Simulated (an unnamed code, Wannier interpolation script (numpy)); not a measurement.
## NbC: Hall response under strain

How sensitive is the Hall response of NbC to the lattice?

Program: the unnamed code. Level of theory: PBE, plane waves, spinors with spin–orbit coupling; Wannier interpolation. Results are calculated unless marked as measured.

## (1) The starting structure

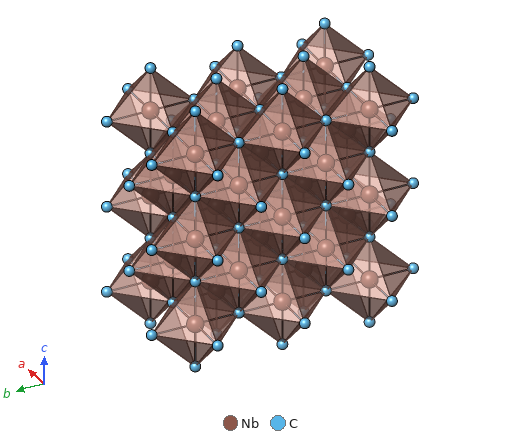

The cell as given, from a free direction (niobium brown, carbon blue). 1×2×2 cells are drawn. This picture shows the conventional cell, with its axes. Some periodic images of atoms are drawn too.

The cell is taken from the Crystallography Open Database. 

## (2) SCF on spinors, the unnamed code

A spin Hall current needs spin–orbit coupling here, so the states are spinors from the start. The run fixes the density and the energy scale for the windows of the Wannier step. A path through the zone is solved too, as a test for the model.

Input file input.yaml:

```yaml
crystal:
  lattice:
    - [0.0, 2.23455, 2.23455]
    - [2.23455, 0.0, 2.23455]
    - [2.23455, 2.23455, 0.0]
  atoms:
    - { symbol: Nb, position: [0.0, 0.0, 0.0] }
    - { symbol: C, position: [0.5, 0.5, 0.5] }
kpoints:
  mp_grid: { grid: [8, 8, 8] }
  band_path:
    path:
      - [0.0, 0.0, 0.0]
      - [0.5, 0.0, 0.5]
      - [0.625, 0.25, 0.625]
      - [0.375, 0.375, 0.75]
      - [0.0, 0.0, 0.0]
      - [0.5, 0.5, 0.5]
    npoints: 15
scf:
  occupations: { method: fermi_dirac, width: 0.05 }
  n_extra_bands: 19
  max_iter: 120
hamiltonian:
  xc: pbe
magnetization:
  noncollinear: true
  spin_orbit: true
output:
  write_bands: true
  eigenvalues: true
checkpoint:
  write: ck
```

Run with:

```sh
$ dft run input.yaml --threads 2 --pin off --max-ram 5120MiB --backend cpu --events-out ev --progress --plain --runs-dir out
```

Numbers of over 12 decimals in the logs are rounded to 6 here.

What it wrote:

```text
scf.n_extra_bands = 19 over 17 filled bands (N_el = 17.0): the run solves 36 bands
Engine: dft, aarch64-unknown-linux-gnu
Pseudopotentials: kind: paw_fr
Pseudopotential: Nb, paw_fr, valence charge 13, recommended cutoff 420 eV (normal), Nb.paw#standard-fr
Pseudopotential: C, paw_fr, valence charge 4, recommended cutoff 420 eV (normal), C.paw#standard-fr
Functional definition: PBE
[...]
k-point 0: bands = [... 13 lower, 17.4578, 17.5561, 17.5561, 18.5299, 18.5299, 18.6013, 18.6013, 18.6013, ... 15 higher]
  k-point 1: bands = [... 13 lower, 16.5078, 16.5492, 16.5492, 18.0739, 18.0739, 18.0934, 18.0934, 19.2263, ... 15 higher]
  k-point 2: bands = [... 13 lower, 14.9668, 14.9981, 14.9981, 19.0262, 19.0262, 19.0354, 19.0354, 19.9668, ... 15 higher]
  k-point 28: bands = [... 13 lower, 14.3449, 14.4976, 14.4976, 20.3372, 20.3372, 20.3409, 20.3409, 22.0441, ... 15 higher]
[key lines of the parts left out:]
SCF converged after 7 iterations
Magnetization: |M| = 0.0000 μB,  M = (+0.0000, +0.0000, +0.0000) μB
Free energy (F): -4805.309871 eV
Fermi energy:    18.935539 eV
```

The job ended after 4.7 s (2 threads of Arm Neoverse V2, shared host; peak memory 0.34 GiB; 9.1 s of CPU time).

Read from the output:

```
Fermi energy : 18.94 eV
```

The run, held to time reversal, converged; its Fermi energy lies at 18.94 eV on this program's zero.

## (3) Overlaps and projections

Hall sums need up to millions of k-points, far too many to solve directly. Wannier functions carry the Hamiltonian from a coarse mesh to any point. States in the frozen window are kept exactly on the mesh, and the wide outer window gives the s and p orbitals states to project on.

Trial orbitals: Nb 5s, Nb 5p, Nb 4d, C 2s and C 2p (26 spinor functions). The windows are counted from the Fermi energy of the run before: outer to 48.0 eV above it, frozen to 3.0 eV.

input.yaml, the sections that differ from step 2:

```yaml
kpoints:
  mp_grid: { grid: [8, 8, 8] }
checkpoint:
  read: ck
output:
  wannier:
    kmesh: [5, 5, 5]
    projections:
      - { species: Nb, l: s, shell: 5 }
      - { species: Nb, l: p, shell: 5 }
      - { species: Nb, l: d, shell: 4 }
      - { species: C, l: s, shell: 2 }
      - { species: C, l: p, shell: 2 }
    seedname: w
    disentanglement: { window: [5.22, 66.94], frozen_window: [5.22, 21.94] }
# crystal, scf, hamiltonian, magnetization: as in step 2
```

What it wrote:

```text
Nb: the file doesn't list 5p, so it is added from the neutral free atom; the dataset's partial waves leave at most 1.7e-3 of an orbital's norm unspanned inside its sphere
[...]
Crystal: 2 atoms, lattice volume = 22.315 Å³
Basis set: ecut = 420 eV, 411 PW (Γ)
Bands: 36, of which v1, the nominal top of the filled ones, is band 17 counted from 1 (16 counted from 0)
[...]
k-point 0: bands = [... 13 lower, 17.4579, 17.5562, 17.5562, 18.5298, 18.5298, 18.6012, 18.6012, 18.6012, ... 15 higher]
  k-point 1: bands = [... 13 lower, 16.5078, 16.5492, 16.5492, 18.0739, 18.0739, 18.0934, 18.0934, 19.2263, ... 15 higher]
  k-point 2: bands = [... 13 lower, 14.9668, 14.9981, 14.9981, 19.0262, 19.0262, 19.0354, 19.0354, 19.9668, ... 15 higher]
  k-point 28: bands = [... 13 lower, 14.3449, 14.4976, 14.4976, 20.3372, 20.3372, 20.3409, 20.3409, 22.0442, ... 15 higher]
[key lines of the parts left out:]
SCF converged after 2 iterations
Magnetization: |M| = 0.0000 μB,  M = (+0.0000, +0.0000, +0.0000) μB
Free energy (F): -4805.309871 eV
Fermi energy:    18.935565 eV
```

Run time: 12 s. Hardware: 2 threads; peak memory 0.62 GiB.

The run wrote the overlaps, projections and energies for the next step.

## (4) Berry-phase sums

The spin Berry curvature peaks sharply where spin–orbit coupling splits states near the Fermi energy, so the sum is repeated on finer meshes, and a temperature smooths the occupation step.

A script picks the subspace from the projections, lowers the spread by a short descent, and takes spin and orbital operators from the orthonormalised projections. Pairs of states closer than 0.02 eV are damped in the spin and orbital sums (the key broadening serves the optics alone). Meshes are rounded to multiples of the Wannier mesh, and the results are averaged over the point group, which imposes its zeros and equalities. The tops of the windows are set anew from the energies on the Wannier mesh. The key l_leaves_out drops the listed p shells from the orbital operator. 

Input file berry.in:

```
seed = w
model = projections
fermi_energy = 18.93554
temperature = 300
threads = 2
electrons = 9
meshes = 25 25 25  55 55 55  80 80 80
reduce_mesh = true
outer_window = 5.22 66.63
frozen_window = 5.22 21.94
subspace_iterations = 15
spread_steps = 150
start = atomic
l_leaves_out = 2  # p shells of the metals
broadening = 0.1
bands_file = bands.tsv
path = 0 0 0  0.5 0 0.5  0.625 0.25 0.625  0.375 0.375 0.75  0 0 0  0.5 0.5 0.5
check_window = 1.5
```

Run with:

```sh
$ python berry.py berry.in
```

What it wrote:

```text
Wannier interpolation of Berry-phase quantities

 bands 72, functions 26, k-points 125 (5 5 5), neighbours 8
 states in the outer window: 56 to 62; frozen: 12 to 18
 subspace: Omega_I = 18.9452 A^2 after 15 iterations; least singular value of the projections 4.64e-02; spread descent 19 steps; share on the trial orbitals 0.9858
 total spread 31.1160 A^2
   n      centre (A)                     spread (A^2)
   1    0.0000    0.0000    0.0000     1.8180
   2    0.0000    0.0000    0.0000     1.8180
   3    0.0000    0.0000    0.0000     1.8917
   4    0.0000    0.0000    0.0000     1.8917
   5    0.0000    0.0000    0.0000     1.8917
   6    0.0000    0.0000    0.0000     1.8917
[...]
sums are averaged over 96 operations of the point group (48 with time reversal)
 Fermi level of the model for 9 electrons at 300 K: 18.8118 eV (-124 meV from the typed one)

 bands on the path within 1.5 eV of the Fermi level: miss against the run's own, r.m.s. 21.3 meV, largest 101 meV (578 levels)
 model ready after 8 s

 anomalous Hall conductivity at the Fermi level (S/cm)
   mesh            T = 0: yz          zx          xy    |  T: yz          zx          xy       seconds   points summed
   25   25   25          0.0         0.0         0.0  |         0.0         0.0         0.0       8.7     15625
   55   55   55          0.0         0.0         0.0  |         0.0         0.0         0.0       3.9      7000
   80   80   80          0.0         0.0         0.0  |         0.0         0.0         0.0      10.0     18125
 mesh 25 25 25: spin Hall z:xy x:yz y:zx     -95.6     -95.6     -95.6; orbital    2294.6    2294.6    2294.6; Nernst   0.000   0.000   0.000
 mesh 55 55 55: spin Hall z:xy x:yz y:zx    -101.4    -101.4    -101.4; orbital    2289.9    2289.9    2289.9; Nernst   0.000   0.000   0.000
 mesh 80 80 80: spin Hall z:xy x:yz y:zx    -110.1    -110.1    -110.1; orbital    2290.2    2290.2    2290.2; Nernst   0.000   0.000   0.000
 largest part removed by the averaging on the shifted mesh 25 25 25 (noise of model and mesh): ahc 0, shc 7, ohc 116

 at the Fermi level, T = 300 K: states below 9.000, density of states 0.744 /eV a cell
[...]
plasma energies xx yy zz (eV):    7.551    7.551    7.551
[...]
spin Hall conductivity ((hbar/e) S/cm); rows current, columns field
   x         0.0        0.0        0.0
             0.0        0.0     -110.1
             0.0      110.1        0.0
   y         0.0        0.0      110.1
             0.0        0.0        0.0
          -110.1        0.0        0.0
   z         0.0     -110.1        0.0
           110.1        0.0        0.0
             0.0        0.0        0.0
 orbital (atom-centred) Hall conductivity ((hbar/e) S/cm); rows current, columns field
   x         0.0        0.0        0.0
             0.0        0.0     2290.2
             0.0    -2290.2        0.0
   y         0.0        0.0    -2290.2
             0.0        0.0        0.0
          2290.2        0.0        0.0
   z         0.0     2290.2        0.0
         -2290.2        0.0        0.0
             0.0        0.0        0.0
[...]
done after 31 s
```

The job ended after 31 s (2 threads; peak memory 0.44 GiB).

Counting electrons on the dense mesh moves the Fermi energy by -124 meV from the typed one; the mesh and smearing of the self-consistent run and the miss of the model all enter. All sums of the script use the moved value.

The model follows the run's bands within 1.5 eV of the Fermi energy to 21 meV r.m.s. and 101 meV at worst, inside the 50 and 400 meV that were set as limits.

On the meshes from coarse to fine the spin Hall component z:xy at 300 K reads -96, -101 and -110 (hbar/e) S/cm. The last step changes it by about 8 %, in the same direction as the step before and not much less, so it is still drifting.

T = 300 K, mesh [80, 80, 80]. Table of spin Hall conductivity, z:xy = x:yz = y:zx by shift of the Fermi energy, zero at the neutral filling:

| shift of the Fermi energy (eV) | spin Hall conductivity, z:xy = x:yz = y:zx ((hbar/e) S/cm) |
| --- | --- |
| -1.4 | -401 |
| -1.2 | -159 |
| -1.0 | -105 |
| -0.8 | -264 |
| -0.6 | -165 |
| -0.4 | -126 |
| -0.2 | -132 |
| 0.0 | -110 |
| 0.2 | -98.2 |
| 0.4 | -93.1 |
| 0.6 | -122 |
| 0.8 | -125 |
| 1.0 | -120 |
| 1.2 | -116 |
| 1.4 | -82.1 |

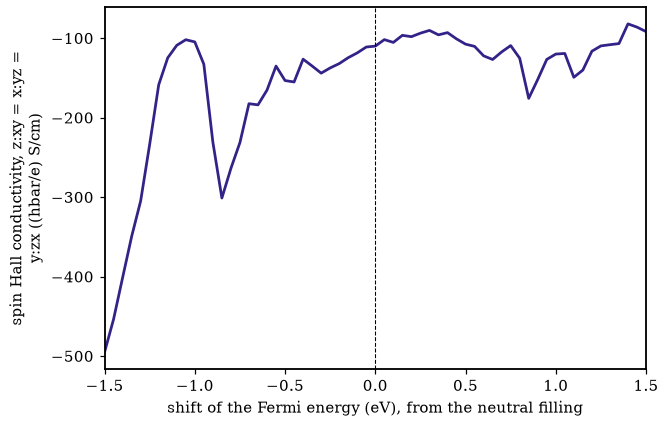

Spin Hall conductivity, z:xy = x:yz = y:zx, plotted against shift of the Fermi energy.

## (5) SCF on spinors, the unnamed code

The cell is changed (volume strain +0.060, counted from the unstrained cell), and the chain is run anew.

The cell differs from the one that the last finished run ended in (a 3.160 → 3.222 Å, b 3.160 → 3.222 Å, c 3.160 → 3.222 Å).

input.yaml, the sections that differ from step 3:

```yaml
crystal:
  lattice:
    - [0.0, 2.27837583, 2.27837583]
    - [2.27837583, 0.0, 2.27837583]
    - [2.27837583, 2.27837583, 0.0]
  atoms:
    - { symbol: Nb, position: [0.0, 0.0, 0.0] }
    - { symbol: C, position: [0.5, 0.5, 0.5] }
kpoints:
  mp_grid: { grid: [8, 8, 8] }
  band_path:
    path:
      - [0.0, 0.0, 0.0]
      - [0.5, 0.0, 0.5]
      - [0.625, 0.25, 0.625]
      - [0.375, 0.375, 0.75]
      - [0.0, 0.0, 0.0]
      - [0.5, 0.5, 0.5]
    npoints: 15
output:
  write_bands: true
  eigenvalues: true
checkpoint:
  write: ck
# scf, hamiltonian, magnetization: as in step 3
```

Run with:

```sh
$ dft run input.yaml --threads 2 --pin off --max-ram 5120MiB --backend cpu --events-out ev --progress --plain --runs-dir out
```

What it wrote:

```text
[...]
Crystal: 2 atoms, lattice volume = 23.654 Å³
Basis set: ecut = 420 eV, 459 PW (Γ)
Bands: 36, of which v1, the nominal top of the filled ones, is band 17 counted from 1 (16 counted from 0)
Symmetry: 48 space group operations + 48 with time reversal
[...]
k-points: 29 of 512
Projection manifold: j_resolved (fully-relativistic pseudo-atomic orbitals)
[...]
k-point 0: bands = [... 13 lower, 16.3588, 16.4581, 16.4581, 17.3858, 17.3858, 17.4525, 17.4525, 17.4525, ... 15 higher]
  k-point 1: bands = [... 13 lower, 15.4556, 15.4988, 15.4988, 16.9310, 16.9310, 16.9510, 16.9510, 18.0187, ... 15 higher]
  k-point 2: bands = [... 13 lower, 14.0008, 14.0329, 14.0329, 17.8082, 17.8082, 17.8176, 17.8176, 18.7005, ... 15 higher]
  k-point 28: bands = [... 13 lower, 13.3119, 13.4501, 13.4501, 19.0313, 19.0313, 19.0410, 19.0410, 20.5464, ... 15 higher]
[key lines of the parts left out:]
SCF converged after 7 iterations
Magnetization: |M| = 0.0000 μB,  M = (+0.0000, +0.0000, +0.0000) μB
Free energy (F): -4805.266248 eV
Fermi energy:    17.722984 eV
```

Wall time 4.6 s (2 threads); peak memory 0.35 GiB; 8.9 s of CPU time.

Numbers from this step:

* Fermi energy: 17.72 eV

The run, held to time reversal, converged; its Fermi energy lies at 17.72 eV on this program's zero.

## (6) The Wannier set

The Wannier step is made anew for this run.

Trial orbitals: Nb 5s, Nb 5p, Nb 4d, C 2s and C 2p (26 spinor functions). The windows are counted from the Fermi energy of the run before: outer to 47.9 eV above it, frozen to 3.0 eV.

input.yaml, the sections that differ from step 5:

```yaml
kpoints:
  mp_grid: { grid: [8, 8, 8] }
checkpoint:
  read: ck
output:
  wannier:
    kmesh: [5, 5, 5]
    projections:
      - { species: Nb, l: s, shell: 5 }
      - { species: Nb, l: p, shell: 5 }
      - { species: Nb, l: d, shell: 4 }
      - { species: C, l: s, shell: 2 }
      - { species: C, l: p, shell: 2 }
    seedname: w
    disentanglement:
      window: [4.34, 65.65]
      frozen_window: [4.34, 20.72]
      conv_tol: 1.0e-07
      mix: 1.0
    minimise: true
    conv_tol: 1.0e-05
    max_iter: 1500
    write_tb: true
# crystal, scf, hamiltonian, magnetization: as in step 5
```

What it wrote:

```text
[...]
Crystal: 2 atoms, lattice volume = 23.654 Å³
Basis set: ecut = 420 eV, 459 PW (Γ)
Bands: 36, of which v1, the nominal top of the filled ones, is band 17 counted from 1 (16 counted from 0)
Symmetry: 48 space group operations + 48 with time reversal
[...]
k-points: 29 of 512
Projection manifold: j_resolved (fully-relativistic pseudo-atomic orbitals)
[...]
WARN: <dir> 256 periodic images of 256 elements of H(R) lie 4.88e-4 to 1.95e-3 Å beyond their element's nearest image, near the 9.77e-4 Å window within which an element is shared among its images; whether they share it moves the interpolated H(k) by 5.1e-3 eV (Frobenius norm, root mean square over the Brillouin zone); at the model's own mesh points H(k) does not change
[key lines of the parts left out:]
SCF converged after 2 iterations
Magnetization: |M| = 0.0000 μB,  M = (+0.0000, +0.0000, +0.0000) μB
Free energy (F): -4805.266248 eV
Fermi energy:    17.722991 eV
```

It took 20 s on 2 threads; peak memory 0.63 GiB.

This step gave:

```yaml
gauge_invariant_spread: 19.29 Å²
total_spread: 24.05 Å²
line_searches_of_the_spread: 87
subspace_iterations: 105
mean_miss_of_frozen_states_between_mesh_points: 0.007862 eV
```

## (7) Interpolation on dense meshes

The script again builds its own model from the overlaps and sums it.

berry.in, as its differences from that of step 4:

```diff
@@ -2,3 +2,3 @@
 model = projections
-fermi_energy = 18.93554
+fermi_energy = 17.72298
 temperature = 300
@@ -8,4 +8,4 @@
 reduce_mesh = true
-outer_window = 5.22 66.63
-frozen_window = 5.22 21.94
+outer_window = 4.34 65.14
+frozen_window = 4.34 20.72
 subspace_iterations = 15
```

Run with:

```sh
$ python berry.py berry.in
```

What it wrote:

```text
Wannier interpolation of Berry-phase quantities

 bands 74, functions 26, k-points 125 (5 5 5), neighbours 8
 states in the outer window: 58 to 64; frozen: 14 to 18
 subspace: Omega_I = 19.1969 A^2 after 15 iterations; least singular value of the projections 5.13e-02; spread descent 19 steps; share on the trial orbitals 0.9859
 total spread 31.6526 A^2
   n      centre (A)                     spread (A^2)
   1    0.0000    0.0000    0.0000     1.8666
   2    0.0000    0.0000    0.0000     1.8666
   3    0.0000    0.0000    0.0000     1.9328
   4    0.0000    0.0000    0.0000     1.9328
   5    0.0000    0.0000    0.0000     1.9328
   6    0.0000    0.0000    0.0000     1.9328
[...]
sums are averaged over 96 operations of the point group (48 with time reversal)
 Fermi level of the model for 9 electrons at 300 K: 17.6147 eV (-108 meV from the typed one)

 bands on the path within 1.5 eV of the Fermi level: miss against the run's own, r.m.s. 19.0 meV, largest 92 meV (624 levels)
 model ready after 8 s

 anomalous Hall conductivity at the Fermi level (S/cm)
   mesh            T = 0: yz          zx          xy    |  T: yz          zx          xy       seconds   points summed
   25   25   25          0.0         0.0         0.0  |         0.0         0.0         0.0       8.6     15625
   55   55   55          0.0         0.0         0.0  |         0.0         0.0         0.0       4.0      7000
   80   80   80          0.0         0.0         0.0  |         0.0         0.0         0.0      10.0     18125
 mesh 25 25 25: spin Hall z:xy x:yz y:zx     -95.7     -95.7     -95.7; orbital    2121.0    2121.0    2121.0; Nernst   0.000   0.000   0.000
 mesh 55 55 55: spin Hall z:xy x:yz y:zx    -109.0    -109.0    -109.0; orbital    2115.7    2115.7    2115.7; Nernst   0.000   0.000   0.000
 mesh 80 80 80: spin Hall z:xy x:yz y:zx    -112.6    -112.6    -112.6; orbital    2116.9    2116.9    2116.9; Nernst   0.000   0.000   0.000
 largest part removed by the averaging on the shifted mesh 25 25 25 (noise of model and mesh): ahc 0, shc 3, ohc 98

 at the Fermi level, T = 300 K: states below 8.999, density of states 0.792 /eV a cell
[...]
plasma energies xx yy zz (eV):    7.179    7.179    7.179
[...]
spin Hall conductivity ((hbar/e) S/cm); rows current, columns field
   x         0.0        0.0        0.0
             0.0        0.0     -112.6
             0.0      112.6        0.0
   y         0.0        0.0      112.6
             0.0        0.0        0.0
          -112.6        0.0        0.0
   z         0.0     -112.6        0.0
           112.6        0.0        0.0
             0.0        0.0        0.0
 orbital (atom-centred) Hall conductivity ((hbar/e) S/cm); rows current, columns field
   x         0.0        0.0        0.0
             0.0        0.0     2116.9
             0.0    -2116.9        0.0
   y         0.0        0.0    -2116.9
             0.0        0.0        0.0
          2116.9        0.0        0.0
   z         0.0     2116.9        0.0
         -2116.9        0.0        0.0
             0.0        0.0        0.0
[...]
done after 31 s
```

Run time: 31 s. Hardware: 2 threads; peak memory 0.46 GiB; 55 s of CPU time.

Counting electrons on the dense mesh moves the Fermi energy by -108 meV from the typed one; the mesh and smearing of the self-consistent run and the miss of the model all enter. All sums of the script use the moved value.

The model follows the run's bands within 1.5 eV of the Fermi energy to 19 meV r.m.s. and 92 meV at worst, inside the 50 and 400 meV that were set as limits.

On the meshes from coarse to fine the spin Hall component z:xy at 300 K reads -96, -109 and -113 (hbar/e) S/cm. The last step changes it by about 3 %.

[end of part 1 of 2]

[Logs and program files are shortened in this print: banners, set-up blocks, solver, clock and traceback lines can be left out without a mark of their own.]

[Logs are printed without paths, hosts, clocks, repeated set-up lines and the standing remarks that a program may print on its own settings, such as how far it seeks lower states.]

[Hosts, paths, dates, database ids (printed as entryN), source tags and the programs' standing remarks are cut or masked in the printed files.]

[Where a cell is said to come from a database of computed structures, the database is the Materials Project.]

[Lattice constants of own cells that a recipe calls measured were typed without a cited source.]
